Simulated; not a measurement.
**EuCd2Sb2: which magnetic order is lowest**

Wanted: the moments of EuCd2Sb2 and the energy of each order that was tried.

Main program and level: unnamed code; PBE with U = 6 eV on Eu f; plane-wave spin-polarised DFT, collinear, PAW, self-consistent single point; PAW set soft_1.

## (1) The structure

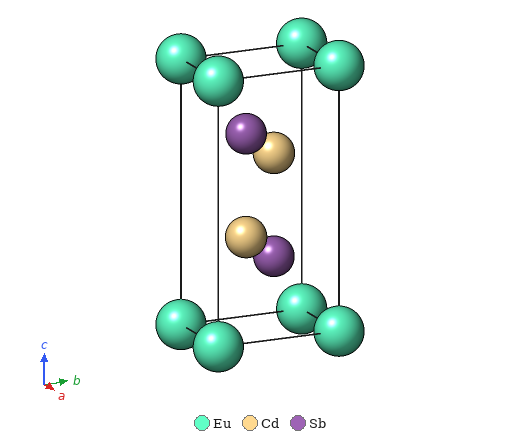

The cell as given, slightly off an axis (europium green, cadmium orange, antimony purple). Some periodic images of atoms are drawn too.

## (2) Run 1 (ferro +)

The first start has every moment pointing the same way.

File input.yaml:

```yaml
crystal:
  lattice:
    - [4.7439215846, 0.0, 0.0]
    - [-2.3719607923, 4.1083566058, 0.0]
    - [0.0, 0.0, 7.70451817]
  atoms:
    - { symbol: Eu, position: [0.0, 0.0, 0.0], spin: 7.0 }
    - { symbol: Cd, position: [0.66666667, 0.33333333, 0.36530419] }
    - { symbol: Cd, position: [0.33333333, 0.66666667, 0.63469581] }
    - { symbol: Sb, position: [0.66666667, 0.33333333, 0.75441209] }
    - { symbol: Sb, position: [0.33333333, 0.66666667, 0.24558791] }
magnetization:
  spin_polarized: true
kpoints:
  mp_grid: { grid: [8, 8, 4] }
hamiltonian:
  xc: pbe
  hubbard:
    sites: [{ species: Eu, l: f, u_eff: 6.0 }]
    projectors: ortho-atomic
  pseudopotentials: { kind: paw, paw: { folder: soft_1 } }
scf:
  occupations: { method: fermi_dirac, width: 0.05 }
  lower_state_search: "off"
checkpoint:
  write: ground.run
  compress: false
  write_wavefunctions: false
  write_every: 100000
```

Command:

```
$ dft run input.yaml --threads 4 --pin off --max-ram 8192MiB --backend cpu --events-out ev --progress --plain --runs-dir out
```

Numbers of over 12 decimals in the logs are rounded to 6 here.

What it wrote:

```text
Engine: dft, x86_64-unknown-linux-gnu
Pseudopotentials: kind: paw
Pseudopotential: Eu, paw, valence charge 17, recommended cutoff 420 eV (normal), soft_1/Eu.paw
Pseudopotential: Cd, paw, valence charge 20, recommended cutoff 420 eV (normal), soft_1/Cd.paw
Pseudopotential: Sb, paw, valence charge 15, recommended cutoff 420 eV (normal), soft_1/Sb.paw
Functional definition: PBE
  parameter kappa = 0.804
  parameter beta = 0.066725
  exchange = pbe_x(kappa = kappa, mu = beta*pi^2/3)
  correlation = pbe_c(beta = beta)
Crystal: 5 atoms, lattice volume = 150.159 Å³
Basis set: ecut = 420 eV, 2875 PW (Γ)
Bands: 57, of which v1, the nominal top of the filled ones, is band 44 counted from 1 (43 counted from 0)
Symmetry: 12 space group operations
Space group: P-3m1 (ITA 164), of the structure as read, at distance tolerance 5.3e-5 Å
Magnetic group: BNS 164.85 (UNI 1315), of the structure as read, at distance tolerance 5.3e-5 Å
k-points: 35 of 256
Non-local potential: Eu, projectors of the file, l = 0: 3, l = 1: 2, l = 2: 2, l = 3: 3
Non-local potential: Cd, projectors of the file, l = 0: 3, l = 1: 2, l = 2: 2, l = 3: 1
Non-local potential: Sb, projectors of the file, l = 0: 2, l = 1: 2, l = 2: 2, l = 3: 1
PAW form: soft (Blöchl's): semilocal exchange-correlation on the pseudo side does not see the compensation charge
PAW one-centre angular grid: Eu, 590 points (default); XC on 64 Gauss nodes
PAW one-centre angular grid: Cd, 590 points (default); XC on 64 Gauss nodes
PAW one-centre angular grid: Sb, 590 points (default); XC on 64 Gauss nodes
Initial density: superposition of atomic densities (chi_scale 0.1, normalization cell)
Starting moments: Σ|m| = 7 μB on 1 of 5 sites
Initial wavefunctions: pseudopotential atomic-orbital guess
Functional: x = pbe(κ = 0.804, μ = 0.219515), c = pbe(β = 0.066725)
SCF iter   1: F=—  HF=-38246.572850 eV  |F-HF|=—  |Δ(HF+E_count)|=         —  Δρ=1.53e-1 (↑1.53e-1 ↓1.12e-1)  dr2=7.53e0  dr2_m=2.37e1  M=7.011 μB ∫|m|=7.678 μB  β_m=1.00  ethr=3.10e-3  ⟨swp⟩=6.6  Hψ=14530  notcnv=0  defer=2
preconditioner: auto → Kerker (q_TF=auto, 2.491 Å⁻¹)  [metal: Δε(μ)=0.037 eV  Ē_g=9.926 eV  σ=0.050 eV  W_gap=0.18  n_scr=36 (ndim 8)  ℏωp=20.6 eV  f_vac=0.035  D(μ)=0.24/eV (n_scr^D=0)]
spin=Collinear: Kerker preconditioning applied to the charge; magnetization (m = ρ↑ − ρ↓) channel mixes plain (no charge-response kernel on spin).
SCF iter   2: F=—  HF=-38239.959292 eV  |F-HF|=—  |Δ(HF+E_count)|=    6.61e0  Δρ=3.06e-2 (↑3.06e-2 ↓1.43e-2)  dr2=3.61e0  dr2_m=4.80e-1  M=7.000 μB ∫|m|=7.396 μB  β_m=1.00  ethr=3.10e-3  ⟨swp⟩=3.0  Hψ=9145  notcnv=0  defer=416
preconditioner: auto → Resta (q_TF=auto, 2.491 Å⁻¹)  ε∞=4.9  [insulator: Δε(μ)=0.207 eV  Ē_g=10.375 eV  σ=0.050 eV  W_gap=0.77  n_scr=36 (ndim 8)  ℏωp=20.6 eV  f_vac=0.034  D(μ)=0.05/eV (n_scr^D=0)  ε∞_Penn≈4.9]
spin=Collinear: Resta preconditioning applied to the charge; magnetization (m = ρ↑ − ρ↓) channel mixes plain (no charge-response kernel on spin).
SCF iter   3: F=—  HF=-38241.549233 eV  |F-HF|=—  |Δ(HF+E_count)|=    1.59e0  Δρ=6.29e-3 (↑6.29e-3 ↓5.07e-3)  dr2=5.90e-1  dr2_m=2.27e-3  M=6.997 μB ∫|m|=7.289 μB  β_m=1.00  ethr=3.10e-3  ⟨swp⟩=4.0  Hψ=6780  notcnv=0  defer=411
SCF iter   4: F=—  HF=-38244.413875 eV  |F-HF|=—  |Δ(HF+E_count)|=    2.86e0  Δρ=3.70e-3 (↑3.35e-3 ↓3.70e-3)  dr2=5.08e-2  dr2_m=4.41e-3  M=6.994 μB ∫|m|=7.228 μB  β_m=1.00  ethr=6.78e-4  ⟨swp⟩=3.4  Hψ=8240  notcnv=0  defer=376
SCF iter   5: F=—  HF=-38246.184221 eV  |F-HF|=—  |Δ(HF+E_count)|=    1.77e0  Δρ=2.07e-3 (↑1.01e-3 ↓2.07e-3)  dr2=1.44e-2  dr2_m=1.31e-3  M=6.994 μB ∫|m|=7.214 μB  β_m=0.30  ethr=5.84e-5  ⟨swp⟩=2.5  Hψ=7659  notcnv=0  defer=376
Mixer restart at iter 5: flushing history
spin-set hold released at iteration 5 (site moments contracting): the magnetisation degrees of freedom join the quasi-Newton model from the next iteration; the mixer history was flushed
SCF iter   6: F=—  HF=-38246.731490 eV  |F-HF|=—  |Δ(HF+E_count)|=   5.47e-1  Δρ=2.18e-3 (↑1.31e-3 ↓2.18e-3)  dr2=6.65e-3  dr2_m=3.48e-3  M=6.993 μB ∫|m|=7.206 μB  β_m=0.61  ethr=1.66e-5  ⟨swp⟩=2.5  Hψ=7271  notcnv=0  defer=376
SCF iter   7: F=—  HF=-38247.430321 eV  |F-HF|=—  |Δ(HF+E_count)|=   6.99e-1  Δρ=1.06e-3 (↑1.01e-3 ↓1.06e-3)  dr2=7.89e-4  dr2_m=1.34e-3  M=6.993 μB ∫|m|=7.198 μB  β_m=0.72  ethr=7.64e-6  ⟨swp⟩=3.5  Hψ=8919  notcnv=0  defer=378
SCF iter   8: F=—  HF=-38247.434031 eV  |F-HF|=—  |Δ(HF+E_count)|=   3.71e-3  Δρ=7.49e-4 (↑7.49e-4 ↓2.43e-4)  dr2=6.88e-4  dr2_m=2.86e-4  M=6.993 μB ∫|m|=7.197 μB  β_m=0.78  ethr=9.07e-7  ⟨swp⟩=2.1  Hψ=6336  notcnv=0  defer=378
SCF iter   9: F=—  HF=-38247.434187 eV  |F-HF|=—  |Δ(HF+E_count)|=   1.56e-4  Δρ=2.72e-4 (↑2.72e-4 ↓1.01e-4)  dr2=2.10e-4  dr2_m=1.92e-5  M=6.993 μB ∫|m|=7.200 μB  β_m=0.64  ethr=7.90e-7  ⟨swp⟩=2.1  Hψ=6412  notcnv=0  defer=378
SCF iter  10: F=—  HF=-38247.434160 eV  |F-HF|=—  |Δ(HF+E_count)|=   2.72e-5  Δρ=1.02e-4 (↑1.02e-4 ↓5.91e-5)  dr2=5.69e-5  dr2_m=2.30e-6  M=6.993 μB ∫|m|=7.199 μB  β_m=0.82  ethr=2.41e-7  ⟨swp⟩=2.0  Hψ=5623  notcnv=0  defer=378
SCF iter  11: F=—  HF=-38247.434200 eV  |F-HF|=—  |Δ(HF+E_count)|=   4.04e-5  Δρ=4.54e-5 (↑4.54e-5 ↓3.98e-5)  dr2=1.62e-5  dr2_m=1.28e-7  M=6.993 μB ∫|m|=7.199 μB  β_m=0.80  ethr=6.54e-8  ⟨swp⟩=2.0  Hψ=5465  notcnv=0  defer=378
SCF iter  12: F=—  HF=-38247.434216 eV  |F-HF|=—  |Δ(HF+E_count)|=   1.56e-5  Δρ=7.62e-6 (↑7.62e-6 ↓6.44e-6)  dr2=4.13e-7  dr2_m=2.86e-8  M=6.993 μB ∫|m|=7.199 μB  β_m=0.82  ethr=1.87e-8  ⟨swp⟩=2.0  Hψ=5373  notcnv=0  defer=378
SCF iter  13: F=-38247.434217 eV  HF=-38247.434217 eV  |F-HF|=1.06e-7  |Δ(HF+E_count)|=   1.21e-6  Δρ=2.39e-6 (↑2.08e-6 ↓2.39e-6)  dr2=3.45e-8  dr2_m=1.23e-9  M=6.993 μB ∫|m|=7.199 μB  ethr=1.15e-10  ⟨swp⟩=14.4  Hψ=20766  notcnv=0
SCF 1 converged in 13 iterations: F = -38247.434217 eV  dr2 = 3.45e-8
  greatest PAW one-centre occupation: 1.001 electrons in one spin orbital (limit 2), on the Eu atom at site 0 (counted from 0), in its partial waves of l = 0
SCF converged after 13 iterations
Magnetization: 6.9928 μB (46.9964 up, 40.0036 down)
Absolute magnetization: 7.2011 μB (∫|ρ↑−ρ↓|, with the PAW one-centre terms)
Spin contamination: 0.0236 ħ² per cell (⟨S²⟩ above its minimum at these occupations)
Per-site moments (μB) at R_I (Å): [(6.951262, 1.373184), (-0.00716321, 1.192142), (-0.00716321, 1.192142), (-0.024508, 1.192142), (-0.024508, 1.192142)]
Free energy (F): -38247.434217 eV
Harris-Foulkes:  -38247.434217 eV  (|F-HF|=1.06e-7)
Internal energy: -38247.432320 eV  (E = F + TS)
E sigma→0 (E₀):  -38247.433269 eV
Entropy (-TS):   -0.001897 eV (-0.379 meV/atom)
Fermi energy:    10.450110 eV
--- Per-component energies (eV) ---
  E_band       = -1291.071036
  E_kinetic    = 1499.299049
  E_local      = -12880.442163  (includes V_loc(G=0)·N_el)
  E_nonlocal   = 1704.158784
  E_hartree    = 5669.672657
  E_xc         = -656.166357
  E_vxc        = -743.602433  (∫ρ·V_xc dr)
  E_hubbard    = 0.118815  (on-site DFT+U / exact-exchange correction)
  E_vhub       = -20.692672  (the Hubbard potential's part of the band-sum identity)
  E_paw        = -23759.701531  (= ΣΔE_a)
  E_vpaw       = -2189.137807  (= ΣTr[D̂ρ^β])
  E_aug_tail   = 0.000966  (compensation charges beyond the density's cutoff)
  E_ewald      = -9824.372541
  E_smearing   = -0.001897  (= −TS)
  E_closure    = -0.000000  (closes the sum)
  Σ components = -38247.434217   (vs F -38247.434217, Δ=0.00e0)
Occupation matrices written to <dir>
```

Run time: 8 s. Hardware: 4 threads of Intel Xeon 6975P-C (Granite Rapids), shared host; peak memory 0.89 GiB; 27 s of CPU time.

The column dr2 measures how far the density is from self-consistency, as an energy; F and HF (Harris–Foulkes) agree once it is small.

Site moment by atom:

```tsv
atom	site moment (μB)
Eu1	6.95
Cd2	-0.01
Cd3	-0.01
Sb4	-0.02
Sb5	-0.02
```

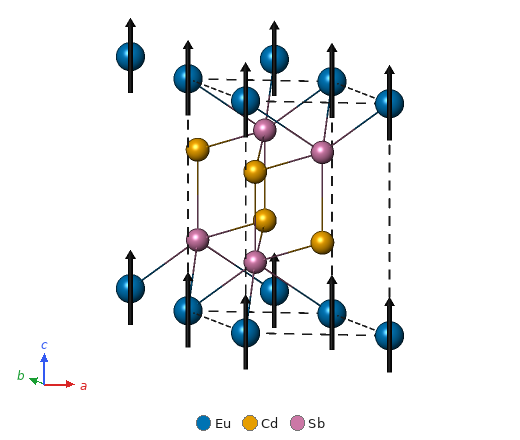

Site moment as arrows, the longest 6.95 μB. Up and down stand for the sign. Arrows give size and sign along the axis of quantisation, drawn up and down the page. Bonds to atoms that aren't drawn are left out. 1×2×1 cells are drawn. Some periodic images of atoms are drawn too.

The run ends ferromagnetic, with moments up to 6.95 μB.

## (3) Run 2 (antiferro q=(0,1/2,0) +−)

Wavevectors q are in fractions of the reciprocal vectors of the first cell as typed.

Now an order with opposed moments, at the same cutoff and smearing.

This order needs a doubled cell of 10 atoms.

input.yaml, the sections that differ from step 2:

```yaml
crystal:
  lattice:
    - [4.7439215846, 0.0, 0.0]
    - [-4.7439215846, 8.2167132116, 0.0]
    - [0.0, 0.0, 7.70451817]
  atoms:
    - { symbol: Eu, position: [0.0, 0.0, 0.0], spin: 7.0 }
    - { symbol: Eu, position: [0.0, 0.5, 0.0], spin: -7.0 }
    - { symbol: Cd, position: [0.66666667, 0.166666665, 0.36530419] }
    - { symbol: Cd, position: [0.66666667, 0.666666665, 0.36530419] }
    - { symbol: Cd, position: [0.33333333, 0.333333335, 0.63469581] }
    - { symbol: Cd, position: [0.33333333, 0.833333335, 0.63469581] }
    - { symbol: Sb, position: [0.66666667, 0.166666665, 0.75441209] }
    - { symbol: Sb, position: [0.66666667, 0.666666665, 0.75441209] }
    - { symbol: Sb, position: [0.33333333, 0.333333335, 0.24558791] }
    - { symbol: Sb, position: [0.33333333, 0.833333335, 0.24558791] }
kpoints:
  mp_grid: { grid: [8, 4, 4] }
# magnetization, hamiltonian, scf, checkpoint: as in step 2
```

What it wrote:

```text
[...]
Crystal: 10 atoms, lattice volume = 300.318 Å³
Basis set: ecut = 420 eV, 5813 PW (Γ)
Bands: 113, of which v1, the nominal top of the filled ones, is band 87 counted from 1 (86 counted from 0)
Symmetry: 4 space group operations
[...]
k-points: 46 of 128
[...]
Starting moments: Σ|m| = 14 μB on 2 of 10 sites
Starting magnetic order: antiferromagnet; a translation exchanges its spin sublattices: spin-degenerate at every k-point
[...]
SCF iter   1: F=—  HF=-76493.259746 eV  |F-HF|=—  |Δ(HF+E_count)|=         —  Δρ=1.34e-1 (↑1.34e-1 ↓1.34e-1)  dr2=1.52e1  dr2_m=4.74e1  M=0.000 μB ∫|m|=15.155 μB  β_m=1.00  ethr=3.10e-3  ⟨swp⟩=6.0  Hψ=18979  notcnv=0  defer=16
[...]
SCF iter  13: F=-76494.868262 eV  HF=-76494.868262 eV  |F-HF|=1.02e-7  |Δ(HF+E_count)|=   1.53e-6  Δρ=1.80e-6 (↑1.80e-6 ↓1.80e-6)  dr2=6.21e-8  dr2_m=1.54e-9  M=0.000 μB ∫|m|=14.352 μB  ethr=5.75e-11  ⟨swp⟩=14.2  Hψ=32380  notcnv=0
SCF 1 converged in 13 iterations: F = -76494.868262 eV  dr2 = 6.21e-8
[...]
SCF converged after 13 iterations
Magnetization: 0.0000 μB (87.0000 up, 87.0000 down)
Absolute magnetization: 14.3562 μB (∫|ρ↑−ρ↓|, with the PAW one-centre terms)
[...]
Per-site moments (μB) at R_I (Å): [(6.956573, 1.373184), (-6.956573, 1.373184), (0.00304857, 1.192142), (-0.00304857, 1.192142), (-0.00304857, 1.192142), (0.00304857, 1.192142), (-0.00216921, 1.192142), (0.00216921, 1.192142), (0.00216921, 1.192142), (-0.00216921, 1.192142)]
Free energy (F): -76494.868262 eV
[...]
Internal energy: -76494.864729 eV  (E = F + TS)
E sigma→0 (E₀):  -76494.866496 eV
Entropy (-TS):   -0.003534 eV (-0.353 meV/atom)
Fermi energy:    10.452204 eV
[...]
Occupation matrices written to <dir>
```

Run time: 25 s. Hardware: 4 threads; peak memory 2.6 GiB.

Site moment by atom:

```tsv
atom	site moment (μB)
Eu1	6.96
Eu2	-6.96
Cd3	0.00
Cd4	0.00
Cd5	0.00
Cd6	0.00
Sb7	0.00
Sb8	0.00
Sb9	0.00
Sb10	0.00
```

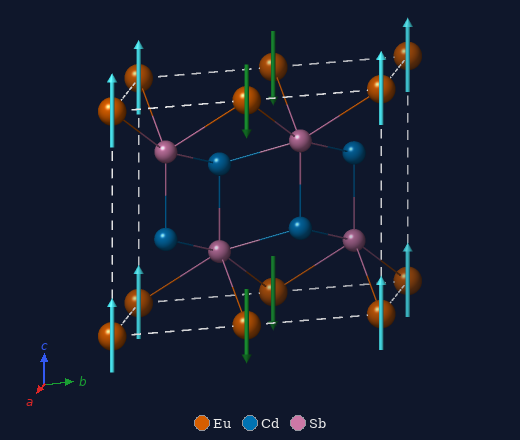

Site moment as arrows, the longest 6.96 μB. Up and down stand for the sign. Arrows give size and sign along the axis of quantisation, drawn up and down the page. The two directions have two colours. Bonds to atoms that aren't drawn are left out. Some periodic images of atoms are drawn too.

The run ends antiferromagnetic, with moments up to 6.96 μB.

## (4) Ranking

Lowest of the starts tried; no proof of the ground state. Ranking, by row:

```tsv
typed order	final state	order kept	energy over the lowest (meV an atom)	energy (meV a magnetic atom)	largest moment (μB)	net moment (μB a cell)	atoms
ferro +	ferromagnetic	yes	0	0	6.951	6.993	5
antiferro q=(0,1/2,0) +-	antiferromagnetic	yes	0.017	0.086	6.957	0	10
```

## (5) Results

* lowest state found: ferromagnetic (typed ferro +)
* largest site moment in that state: 6.95 μB
* net moment a cell in that state: 6.99 μB
* next state: antiferromagnetic, 0.0859 meV a magnetic atom higher

**Reading.** Of the runs that finished, the ferromagnetic state from the start «ferro +» lies lowest, with moments up to 6.95 μB, 0.086 meV a magnetic atom below the next, an antiferromagnetic state. The two lowest states lie so close that the mesh, the functional or spin–orbit coupling could swap them. The moments on Eu change by no more than 1 % between the orders, so they keep their size. These are free energies at a smearing of 0.05 eV; extrapolated to zero width the step to the next state is 0.0208 meV a magnetic atom.

To bear in mind: Only free energies at a smearing of 0.05 eV are compared; with states at the Fermi level the differences shift at zero width. Only 2 distinct end states were reached, which is no proof of the ground state: further patterns and wavevectors are not in the ranking. The cell is a computed entry of a database, at its computed volume; whether it is the phase that this substance takes at low temperature was not checked, so the results belong to this structure alone. The program's own search for lower states was off in the run that this rests on. The 4f shell is half filled, so it carries no orbital moment to first order.

[Logs and program files are shortened in this print: banners, set-up blocks, solver, clock and traceback lines can be left out without a mark of their own.]

[Logs are printed without paths, hosts, clocks, repeated set-up lines and the standing remarks that a program may print on its own settings, such as how far it seeks lower states.]

[Hosts, paths, dates, database ids (printed as entryN), source tags and the programs' standing remarks are cut or masked in the printed files.]

[Where a cell is said to come from a database of computed structures, the database is the Materials Project.]
